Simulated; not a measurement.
# PO (quartet): PBE, BLYP, r2SCAN, B97M-V, PBE0, B3LYP over vertical spin and charge gaps, def2-QZVPP

How well do these functionals follow the top wave-function level for PO (quartet) over vertical spin and charge gaps?

The runs use an electronic-structure code, Gaussian basis; def2-QZVPP, all electrons in the functionals.

To be run: PBE, BLYP, r2SCAN, B97M-V, PBE0, B3LYP, at charge 0, quartet; charge 0, doublet; charge 0, sextet; charge 1, triplet; charge 1, quintet.

## (1) The geometry

The geometry is a PBE0/def2-TZVP stationary point (not a proven minimum).

2 atoms, charge 0, spin multiplicity 4.

Atoms are counted from 1 here; the program's logs count them from 0.

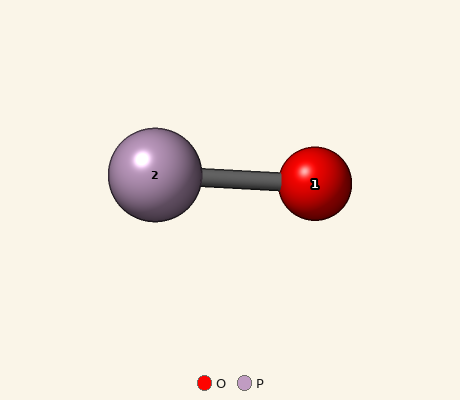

The structure; oxygen red, phosphorus pink; atoms are numbered from 1 in the order of the file.

No dispersion term is added; B97M-V holds VV10 nonlocal correlation. B3LYP takes the VWN-RPA correlation.

The geometry shown and the zero of energy belong to the point charge 0, quartet. The yardstick, UCCSD(T), and other wave-function levels (R restricted, U unrestricted, valence and pair active spaces) come from earlier runs.

## (2) PBE, charge 0, quartet

Contents of in.yaml:

```yaml
crystal:
  periodic: [false, false, false]
  atoms:
    - {symbol: O, position_ang: [0.000000, 0.000000, 0.000000]}
    - {symbol: P, position_ang: [0.000000, 0.000000, 1.718900]}
basis:
  gaussian: {orbitals: "def2-QZVPP.json"}
magnetization: {spin_polarized: true, initial_magnetization: 3}
hamiltonian: {xc: {name: PBE}}
output: {orbitals: {seedname: orbitals}}
```

Started as:

```sh
dft run in.yaml --threads 1 --pin off --events-out ev --progress --plain --max-ram 2393MiB
```

Output, shortened:

```text
Functional definition: PBE
  name "PBE"
  cite "Perdew, Burke & Ernzerhof, Phys. Rev. Lett. 77, 3865 (1996) doi:10.1103/PhysRevLett.77.3865"
  parent pbe
[...]
520 factors; their error is unknown
[...]
mean field -11326.60809250 eV, -416.2451699488 hartree, gradient 1.5e-5 eV, S^2 3.758744; 8 other end points of the search recorded, 0 dependent functions left out
reference -11326.60812286 eV, -416.2451710645 hartree; 13, 10 occupied and 114, 117 virtual orbitals, 520 factors
Total energy: -11326.60812286 eV, -416.2451710645 hartree
```

It took 6 s on 1 thread of Arm Neoverse V2, shared host.

From the report: ⟨S²⟩ of the determinant 3.759 (pure quartet: 3.75).

## (3) PBE, charge 0, doublet

in.yaml, as its differences from that of step 2:

```diff
@@ -7,3 +7,3 @@
   gaussian: {orbitals: "def2-QZVPP.json"}
-magnetization: {spin_polarized: true, initial_magnetization: 3}
+magnetization: {spin_polarized: true, initial_magnetization: 1}
 hamiltonian: {xc: {name: PBE}}
```

Same command.

Output, shortened:

```text
Functional definition: PBE
  name "PBE"
  cite "Perdew, Burke & Ernzerhof, Phys. Rev. Lett. 77, 3865 (1996) doi:10.1103/PhysRevLett.77.3865"
  parent pbe
[...]
520 factors; their error is unknown
[...]
mean field -11329.19129989 eV, -416.3401010695 hartree, gradient 3.6e-5 eV, S^2 0.754102; 3 other end points of the search recorded, 0 dependent functions left out
reference -11329.19132859 eV, -416.3401021239 hartree; 12, 11 occupied and 115, 116 virtual orbitals, 520 factors
Total energy: -11329.19132859 eV, -416.3401021239 hartree
```

Run time: 2.6 s. Hardware: 1 thread of Arm Neoverse V2, shared host.

From the report: ⟨S²⟩ of the determinant 0.754 (pure doublet: 0.75).

From charge 0, quartet: -249.2 kJ/mol.

## (4) PBE, charge 0, sextet

in.yaml, as its differences from that of step 3:

```diff
@@ -7,3 +7,3 @@
   gaussian: {orbitals: "def2-QZVPP.json"}
-magnetization: {spin_polarized: true, initial_magnetization: 1}
+magnetization: {spin_polarized: true, initial_magnetization: 5}
 hamiltonian: {xc: {name: PBE}}
```

The command is unchanged.

Output, shortened:

```text
Functional definition: PBE
  name "PBE"
  cite "Perdew, Burke & Ernzerhof, Phys. Rev. Lett. 77, 3865 (1996) doi:10.1103/PhysRevLett.77.3865"
  parent pbe
[...]
520 factors; their error is unknown
[...]
mean field -11320.21539413 eV, -416.0102426167 hartree, gradient 3.0e-5 eV, S^2 8.754176; 5 other end points of the search recorded, 0 dependent functions left out
reference -11320.21542540 eV, -416.0102437658 hartree; 14, 9 occupied and 113, 118 virtual orbitals, 520 factors
Total energy: -11320.21542540 eV, -416.0102437658 hartree
```

Run time: 5.5 s. Hardware: 1 thread of Arm Neoverse V2, shared host.

From the report: ⟨S²⟩ of the determinant 8.754 (pure sextet: 8.75).

From charge 0, quartet: +616.8 kJ/mol.

## (5) PBE, charge 1, triplet

in.yaml, as its differences from that of step 4:

```diff
@@ -7,3 +7,4 @@
   gaussian: {orbitals: "def2-QZVPP.json"}
-magnetization: {spin_polarized: true, initial_magnetization: 5}
+total_charge: 1
+magnetization: {spin_polarized: true, initial_magnetization: 2}
 hamiltonian: {xc: {name: PBE}}
```

The command is unchanged.

Output, shortened:

```text
Functional definition: PBE
  name "PBE"
  cite "Perdew, Burke & Ernzerhof, Phys. Rev. Lett. 77, 3865 (1996) doi:10.1103/PhysRevLett.77.3865"
  parent pbe
[...]
520 factors; their error is unknown
[...]
mean field -11317.29826367 eV, -415.9030400497 hartree, gradient 4.7e-5 eV, S^2 2.009241; 9 other end points of the search recorded, 0 dependent functions left out
reference -11317.29829512 eV, -415.9030412052 hartree; 12, 10 occupied and 115, 117 virtual orbitals, 520 factors
Total energy: -11317.29829512 eV, -415.9030412052 hartree
```

It took 10 s on 1 thread of Arm Neoverse V2, shared host.

From the report: ⟨S²⟩ of the determinant 2.009 (pure triplet: 2.00).

From charge 0, quartet: +898.3 kJ/mol.

## (6) PBE, charge 1, quintet

in.yaml, as its differences from that of step 5:

```diff
@@ -8,3 +8,3 @@
 total_charge: 1
-magnetization: {spin_polarized: true, initial_magnetization: 2}
+magnetization: {spin_polarized: true, initial_magnetization: 4}
 hamiltonian: {xc: {name: PBE}}
```

Launched as before.

Output, shortened:

```text
Functional definition: PBE
  name "PBE"
  cite "Perdew, Burke & Ernzerhof, Phys. Rev. Lett. 77, 3865 (1996) doi:10.1103/PhysRevLett.77.3865"
  parent pbe
[...]
520 factors; their error is unknown
[...]
mean field -11313.69023782 eV, -415.7704475452 hartree, gradient 1.9e-6 eV, S^2 6.004704; 9 other end points of the search recorded, 0 dependent functions left out
reference -11313.69027297 eV, -415.7704488368 hartree; 13, 9 occupied and 114, 118 virtual orbitals, 520 factors
Total energy: -11313.69027297 eV, -415.7704488368 hartree
```

It took 10 s on 1 thread of Arm Neoverse V2, shared host.

From the report: ⟨S²⟩ of the determinant 6.005 (pure quintet: 6.00).

From charge 0, quartet: +1246.4 kJ/mol.

## (7) BLYP, charge 0, quartet

Contents of in.yaml:

```yaml
crystal:
  periodic: [false, false, false]
  atoms:
    - {symbol: O, position_ang: [0.000000, 0.000000, 0.000000]}
    - {symbol: P, position_ang: [0.000000, 0.000000, 1.718900]}
basis:
  gaussian: {orbitals: "def2-QZVPP.json"}
magnetization: {spin_polarized: true, initial_magnetization: 3}
hamiltonian: {xc: {name: BLYP}}
```

Launched as before.

Output, shortened:

```text
Functional definition: BLYP
  name "BLYP"
  cite "Becke, Phys. Rev. A 38, 3098 (1988) doi:10.1103/PhysRevA.38.3098"
  cite "Lee, Yang & Parr, Phys. Rev. B 37, 785 (1988) doi:10.1103/PhysRevB.37.785"
[...]
520 factors; their error is unknown
[...]
mean field -11333.02208505 eV, -416.4808798273 hartree, gradient 1.5e-5 eV, S^2 3.757480; 8 other end points of the search recorded, 0 dependent functions left out
reference -11333.02231782 eV, -416.4808883813 hartree; 13, 10 occupied and 114, 117 virtual orbitals, 520 factors
Total energy: -11333.02231782 eV, -416.4808883813 hartree
```

Run time: 6.5 s. Hardware: 1 thread of Arm Neoverse V2, shared host.

From the report: ⟨S²⟩ of the determinant 3.757 (pure quartet: 3.75).

## (8) BLYP, charge 0, doublet

in.yaml, as its differences from that of step 7:

```diff
@@ -7,3 +7,3 @@
   gaussian: {orbitals: "def2-QZVPP.json"}
-magnetization: {spin_polarized: true, initial_magnetization: 3}
+magnetization: {spin_polarized: true, initial_magnetization: 1}
 hamiltonian: {xc: {name: BLYP}}
```

Same command.

Output, shortened:

```text
Functional definition: BLYP
  name "BLYP"
  cite "Becke, Phys. Rev. A 38, 3098 (1988) doi:10.1103/PhysRevA.38.3098"
  cite "Lee, Yang & Parr, Phys. Rev. B 37, 785 (1988) doi:10.1103/PhysRevB.37.785"
[...]
520 factors; their error is unknown
[...]
mean field -11335.70205804 eV, -416.5793670181 hartree, gradient 4.7e-5 eV, S^2 0.753233; 3 other end points of the search recorded, 0 dependent functions left out
reference -11335.70229410 eV, -416.5793756933 hartree; 12, 11 occupied and 115, 116 virtual orbitals, 520 factors
Total energy: -11335.70229410 eV, -416.5793756933 hartree
```

It took 2.8 s on 1 thread of Arm Neoverse V2, shared host.

From the report: ⟨S²⟩ of the determinant 0.753 (pure doublet: 0.75).

From charge 0, quartet: -258.6 kJ/mol.

## (9) BLYP, charge 0, sextet

in.yaml, as its differences from that of step 8:

```diff
@@ -7,3 +7,3 @@
   gaussian: {orbitals: "def2-QZVPP.json"}
-magnetization: {spin_polarized: true, initial_magnetization: 1}
+magnetization: {spin_polarized: true, initial_magnetization: 5}
 hamiltonian: {xc: {name: BLYP}}
```

Same command.

Output, shortened:

```text
Functional definition: BLYP
  name "BLYP"
  cite "Becke, Phys. Rev. A 38, 3098 (1988) doi:10.1103/PhysRevA.38.3098"
  cite "Lee, Yang & Parr, Phys. Rev. B 37, 785 (1988) doi:10.1103/PhysRevB.37.785"
[...]
520 factors; their error is unknown
[...]
mean field -11326.33092505 eV, -416.2349842329 hartree, gradient 1.8e-5 eV, S^2 8.754413; 7 other end points of the search recorded, 0 dependent functions left out
reference -11326.33115158 eV, -416.2349925577 hartree; 14, 9 occupied and 113, 118 virtual orbitals, 520 factors
Total energy: -11326.33115158 eV, -416.2349925577 hartree
```

Wall time 6 s (1 thread of Arm Neoverse V2, shared host).

From the report: ⟨S²⟩ of the determinant 8.754 (pure sextet: 8.75).

From charge 0, quartet: +645.6 kJ/mol.

## (10) BLYP, charge 1, triplet

in.yaml, as its differences from that of step 9:

```diff
@@ -7,3 +7,4 @@
   gaussian: {orbitals: "def2-QZVPP.json"}
-magnetization: {spin_polarized: true, initial_magnetization: 5}
+total_charge: 1
+magnetization: {spin_polarized: true, initial_magnetization: 2}
 hamiltonian: {xc: {name: BLYP}}
```

The command is unchanged.

Output, shortened:

```text
Functional definition: BLYP
  name "BLYP"
  cite "Becke, Phys. Rev. A 38, 3098 (1988) doi:10.1103/PhysRevA.38.3098"
  cite "Lee, Yang & Parr, Phys. Rev. B 37, 785 (1988) doi:10.1103/PhysRevB.37.785"
[...]
520 factors; their error is unknown
[...]
mean field -11323.90953221 eV, -416.1459996871 hartree, gradient 5.9e-5 eV, S^2 2.008686; 9 other end points of the search recorded, 0 dependent functions left out
reference -11323.90976477 eV, -416.1460082337 hartree; 12, 10 occupied and 115, 117 virtual orbitals, 520 factors
Total energy: -11323.90976477 eV, -416.1460082337 hartree
```

Wall time 10 s (1 thread of Arm Neoverse V2, shared host).

From the report: ⟨S²⟩ of the determinant 2.009 (pure triplet: 2.00).

From charge 0, quartet: +879.2 kJ/mol.

## (11) BLYP, charge 1, quintet

in.yaml, as its differences from that of step 10:

```diff
@@ -8,3 +8,3 @@
 total_charge: 1
-magnetization: {spin_polarized: true, initial_magnetization: 2}
+magnetization: {spin_polarized: true, initial_magnetization: 4}
 hamiltonian: {xc: {name: BLYP}}
```

Same command.

Output, shortened:

```text
Functional definition: BLYP
  name "BLYP"
  cite "Becke, Phys. Rev. A 38, 3098 (1988) doi:10.1103/PhysRevA.38.3098"
  cite "Lee, Yang & Parr, Phys. Rev. B 37, 785 (1988) doi:10.1103/PhysRevB.37.785"
[...]
520 factors; their error is unknown
[...]
mean field -11320.12280936 eV, -416.0068401893 hartree, gradient 9.0e-6 eV, S^2 6.004329; 10 other end points of the search recorded, 0 dependent functions left out
reference -11320.12305154 eV, -416.0068490890 hartree; 13, 9 occupied and 114, 118 virtual orbitals, 520 factors
Total energy: -11320.12305154 eV, -416.0068490890 hartree
```

It took 8.5 s on 1 thread of Arm Neoverse V2, shared host.

From the report: ⟨S²⟩ of the determinant 6.004 (pure quintet: 6.00).

From charge 0, quartet: +1244.6 kJ/mol.

## (12) r2SCAN, charge 0, quartet

Contents of in.yaml:

```yaml
crystal:
  periodic: [false, false, false]
  atoms:
    - {symbol: O, position_ang: [0.000000, 0.000000, 0.000000]}
    - {symbol: P, position_ang: [0.000000, 0.000000, 1.718900]}
basis:
  gaussian: {orbitals: "def2-QZVPP.json"}
magnetization: {spin_polarized: true, initial_magnetization: 3}
hamiltonian: {xc: {name: r2SCAN}}
```

Launched as before.

Output, shortened:

```text
Functional definition: r2SCAN
  name "r2SCAN"
  cite "Furness, Kaplan, Ning, Perdew & Sun, J. Phys. Chem. Lett. 11, 8208 (2020) doi:10.1021/acs.jpclett.0c02405"
  cite "Furness, Kaplan, Ning, Perdew & Sun, J. Phys. Chem. Lett. 11, 9248 (2020) doi:10.1021/acs.jpclett.0c03077"
  parent r2scan
[...]
520 factors; their error is unknown
[...]
mean field -11331.37150681 eV, -416.4202221957 hartree, gradient 4.1e-5 eV, S^2 3.771737; 6 other end points of the search recorded, 0 dependent functions left out
reference -11331.37151743 eV, -416.4202225862 hartree; 13, 10 occupied and 114, 117 virtual orbitals, 520 factors
Total energy: -11331.37151743 eV, -416.4202225862 hartree
```

Wall time 13 s (1 thread of Arm Neoverse V2, shared host).

From the report: ⟨S²⟩ of the determinant 3.772 (pure quartet: 3.75).

## (13) r2SCAN, charge 0, doublet

in.yaml, as its differences from that of step 12:

```diff
@@ -7,3 +7,3 @@
   gaussian: {orbitals: "def2-QZVPP.json"}
-magnetization: {spin_polarized: true, initial_magnetization: 3}
+magnetization: {spin_polarized: true, initial_magnetization: 1}
 hamiltonian: {xc: {name: r2SCAN}}
```

Same command.

Output, shortened:

```text
Functional definition: r2SCAN
  name "r2SCAN"
  cite "Furness, Kaplan, Ning, Perdew & Sun, J. Phys. Chem. Lett. 11, 8208 (2020) doi:10.1021/acs.jpclett.0c02405"
  cite "Furness, Kaplan, Ning, Perdew & Sun, J. Phys. Chem. Lett. 11, 9248 (2020) doi:10.1021/acs.jpclett.0c03077"
  parent r2scan
[...]
520 factors; their error is unknown
[...]
mean field -11333.47332739 eV, -416.4974626773 hartree, gradient 4.2e-6 eV, S^2 0.758419; 3 other end points of the search recorded, 0 dependent functions left out
reference -11333.47333764 eV, -416.4974630542 hartree; 12, 11 occupied and 115, 116 virtual orbitals, 520 factors
Total energy: -11333.47333764 eV, -416.4974630542 hartree
```

Wall time 11 s (1 thread of Arm Neoverse V2, shared host).

From the report: ⟨S²⟩ of the determinant 0.758 (pure doublet: 0.75).

From charge 0, quartet: -202.8 kJ/mol.

## (14) r2SCAN, charge 0, sextet

in.yaml, as its differences from that of step 13:

```diff
@@ -7,3 +7,3 @@
   gaussian: {orbitals: "def2-QZVPP.json"}
-magnetization: {spin_polarized: true, initial_magnetization: 1}
+magnetization: {spin_polarized: true, initial_magnetization: 5}
 hamiltonian: {xc: {name: r2SCAN}}
```

The command is unchanged.

Output, shortened:

```text
Functional definition: r2SCAN
  name "r2SCAN"
  cite "Furness, Kaplan, Ning, Perdew & Sun, J. Phys. Chem. Lett. 11, 8208 (2020) doi:10.1021/acs.jpclett.0c02405"
  cite "Furness, Kaplan, Ning, Perdew & Sun, J. Phys. Chem. Lett. 11, 9248 (2020) doi:10.1021/acs.jpclett.0c03077"
  parent r2scan
[...]
520 factors; their error is unknown
[...]
mean field -11325.14117640 eV, -416.1912617763 hartree, gradient 4.8e-5 eV, S^2 8.759337; 4 other end points of the search recorded, 0 dependent functions left out
reference -11325.14118765 eV, -416.1912621896 hartree; 14, 9 occupied and 113, 118 virtual orbitals, 520 factors
Total energy: -11325.14118765 eV, -416.1912621896 hartree
```

It took 13 s on 1 thread of Arm Neoverse V2, shared host.

From the report: ⟨S²⟩ of the determinant 8.759 (pure sextet: 8.75).

From charge 0, quartet: +601.1 kJ/mol.

## (15) r2SCAN, charge 1, triplet

in.yaml, as its differences from that of step 14:

```diff
@@ -7,3 +7,4 @@
   gaussian: {orbitals: "def2-QZVPP.json"}
-magnetization: {spin_polarized: true, initial_magnetization: 5}
+total_charge: 1
+magnetization: {spin_polarized: true, initial_magnetization: 2}
 hamiltonian: {xc: {name: r2SCAN}}
```

Same command.

Output, shortened:

```text
Functional definition: r2SCAN
  name "r2SCAN"
  cite "Furness, Kaplan, Ning, Perdew & Sun, J. Phys. Chem. Lett. 11, 8208 (2020) doi:10.1021/acs.jpclett.0c02405"
  cite "Furness, Kaplan, Ning, Perdew & Sun, J. Phys. Chem. Lett. 11, 9248 (2020) doi:10.1021/acs.jpclett.0c03077"
  parent r2scan
[...]
520 factors; their error is unknown
[...]
mean field -11321.85175947 eV, -416.0703779339 hartree, gradient 6.8e-5 eV, S^2 2.025281; 8 other end points of the search recorded, 0 dependent functions left out
reference -11321.85177049 eV, -416.0703783388 hartree; 12, 10 occupied and 115, 117 virtual orbitals, 520 factors
Total energy: -11321.85177049 eV, -416.0703783388 hartree
```

Wall time 15 s (1 thread of Arm Neoverse V2, shared host).

From the report: ⟨S²⟩ of the determinant 2.025 (pure triplet: 2.00).

From charge 0, quartet: +918.5 kJ/mol.

## (16) r2SCAN, charge 1, quintet

in.yaml, as its differences from that of step 15:

```diff
@@ -8,3 +8,3 @@
 total_charge: 1
-magnetization: {spin_polarized: true, initial_magnetization: 2}
+magnetization: {spin_polarized: true, initial_magnetization: 4}
 hamiltonian: {xc: {name: r2SCAN}}
```

Same command.

Output, shortened:

```text
Functional definition: r2SCAN
  name "r2SCAN"
  cite "Furness, Kaplan, Ning, Perdew & Sun, J. Phys. Chem. Lett. 11, 8208 (2020) doi:10.1021/acs.jpclett.0c02405"
  cite "Furness, Kaplan, Ning, Perdew & Sun, J. Phys. Chem. Lett. 11, 9248 (2020) doi:10.1021/acs.jpclett.0c03077"
  parent r2scan
[...]
520 factors; their error is unknown
[...]
mean field -11318.51275412 eV, -415.9476717504 hartree, gradient 2.7e-6 eV, S^2 6.010703; 6 other end points of the search recorded, 0 dependent functions left out
reference -11318.51276617 eV, -415.9476721934 hartree; 13, 9 occupied and 114, 118 virtual orbitals, 520 factors
Total energy: -11318.51276617 eV, -415.9476721934 hartree
```

Wall time 14 s (1 thread of Arm Neoverse V2, shared host).

From the report: ⟨S²⟩ of the determinant 6.011 (pure quintet: 6.00).

From charge 0, quartet: +1240.7 kJ/mol.

## (17) B97M-V, charge 0, quartet

Contents of in.yaml:

```yaml
crystal:
  periodic: [false, false, false]
  atoms:
    - {symbol: O, position_ang: [0.000000, 0.000000, 0.000000]}
    - {symbol: P, position_ang: [0.000000, 0.000000, 1.718900]}
basis:
  gaussian: {orbitals: "def2-QZVPP.json"}
magnetization: {spin_polarized: true, initial_magnetization: 3}
hamiltonian: {xc: {name: B97M-V}}
```

Launched as before.

Output, shortened:

```text
Functional definition: B97M-V
  name "B97M-V"
  cite "Mardirossian & Head-Gordon, J. Chem. Phys. 142, 074111 (2015) doi:10.1063/1.4907719"
  cite "Becke, J. Chem. Phys. 107, 8554 (1997) doi:10.1063/1.475007"
  cite "Vydrov & Van Voorhis, J. Chem. Phys. 133, 244103 (2010) doi:10.1063/1.3521275"
  # Of w^i u^j: cxij and so on, Table III.
[...]
  gx(w, u) = cx00 + cx01*u + cx02*u^2 + (cx10 + cx11*u)*w
[...]
  gos(w, u) = cos00 + cos01*u + cos03*u^3 + cos10*w + cos32*w^3*u^2
[...]
      + integral(e_c_pw_mod_opposite_spin*gos(b97_w_opposite, b97_u_opposite)) + vv10(b, c)
520 factors; their error is unknown
[...]
mean field -11329.81298365 eV, -416.3629475261 hartree, gradient 1.8e-5 eV, S^2 3.765358; 5 other end points of the search recorded, 0 dependent functions left out
reference -11329.81302701 eV, -416.3629491196 hartree; 13, 10 occupied and 114, 117 virtual orbitals, 520 factors
Total energy: -11329.81302701 eV, -416.3629491196 hartree
```

It took 23 s on 1 thread of Arm Neoverse V2, shared host.

From the report: ⟨S²⟩ of the determinant 3.765 (pure quartet: 3.75).

## (18) B97M-V, charge 0, doublet

in.yaml, as its differences from that of step 17:

```diff
@@ -7,3 +7,3 @@
   gaussian: {orbitals: "def2-QZVPP.json"}
-magnetization: {spin_polarized: true, initial_magnetization: 3}
+magnetization: {spin_polarized: true, initial_magnetization: 1}
 hamiltonian: {xc: {name: B97M-V}}
```

The command is unchanged.

Output, shortened:

```text
Functional definition: B97M-V
  name "B97M-V"
  cite "Mardirossian & Head-Gordon, J. Chem. Phys. 142, 074111 (2015) doi:10.1063/1.4907719"
  cite "Becke, J. Chem. Phys. 107, 8554 (1997) doi:10.1063/1.475007"
  cite "Vydrov & Van Voorhis, J. Chem. Phys. 133, 244103 (2010) doi:10.1063/1.3521275"
  # Of w^i u^j: cxij and so on, Table III.
[...]
  gx(w, u) = cx00 + cx01*u + cx02*u^2 + (cx10 + cx11*u)*w
[...]
  gos(w, u) = cos00 + cos01*u + cos03*u^3 + cos10*w + cos32*w^3*u^2
[...]
      + integral(e_c_pw_mod_opposite_spin*gos(b97_w_opposite, b97_u_opposite)) + vv10(b, c)
520 factors; their error is unknown
[...]
mean field -11331.88760609 eV, -416.4391884946 hartree, gradient 1.4e-5 eV, S^2 0.758819; 3 other end points of the search recorded, 0 dependent functions left out
reference -11331.88764684 eV, -416.4391899921 hartree; 12, 11 occupied and 115, 116 virtual orbitals, 520 factors
Total energy: -11331.88764684 eV, -416.4391899921 hartree
```

It took 13 s on 1 thread of Arm Neoverse V2, shared host.

From the report: ⟨S²⟩ of the determinant 0.759 (pure doublet: 0.75).

From charge 0, quartet: -200.2 kJ/mol.

## (19) B97M-V, charge 0, sextet

in.yaml, as its differences from that of step 18:

```diff
@@ -7,3 +7,3 @@
   gaussian: {orbitals: "def2-QZVPP.json"}
-magnetization: {spin_polarized: true, initial_magnetization: 1}
+magnetization: {spin_polarized: true, initial_magnetization: 5}
 hamiltonian: {xc: {name: B97M-V}}
```

Launched as before.

Output, shortened:

```text
Functional definition: B97M-V
  name "B97M-V"
  cite "Mardirossian & Head-Gordon, J. Chem. Phys. 142, 074111 (2015) doi:10.1063/1.4907719"
  cite "Becke, J. Chem. Phys. 107, 8554 (1997) doi:10.1063/1.475007"
  cite "Vydrov & Van Voorhis, J. Chem. Phys. 133, 244103 (2010) doi:10.1063/1.3521275"
  # Of w^i u^j: cxij and so on, Table III.
[...]
  gx(w, u) = cx00 + cx01*u + cx02*u^2 + (cx10 + cx11*u)*w
[...]
  gos(w, u) = cos00 + cos01*u + cos03*u^3 + cos10*w + cos32*w^3*u^2
[...]
      + integral(e_c_pw_mod_opposite_spin*gos(b97_w_opposite, b97_u_opposite)) + vv10(b, c)
520 factors; their error is unknown
[...]
mean field -11323.37315379 eV, -416.1262881437 hartree, gradient 2.7e-5 eV, S^2 8.759551; 5 other end points of the search recorded, 0 dependent functions left out
reference -11323.37319872 eV, -416.1262897948 hartree; 14, 9 occupied and 113, 118 virtual orbitals, 520 factors
Total energy: -11323.37319872 eV, -416.1262897948 hartree
```

It took 18 s on 1 thread of Arm Neoverse V2, shared host.

From the report: ⟨S²⟩ of the determinant 8.760 (pure sextet: 8.75).

From charge 0, quartet: +621.3 kJ/mol.

(Continued in part 2 of 2.)
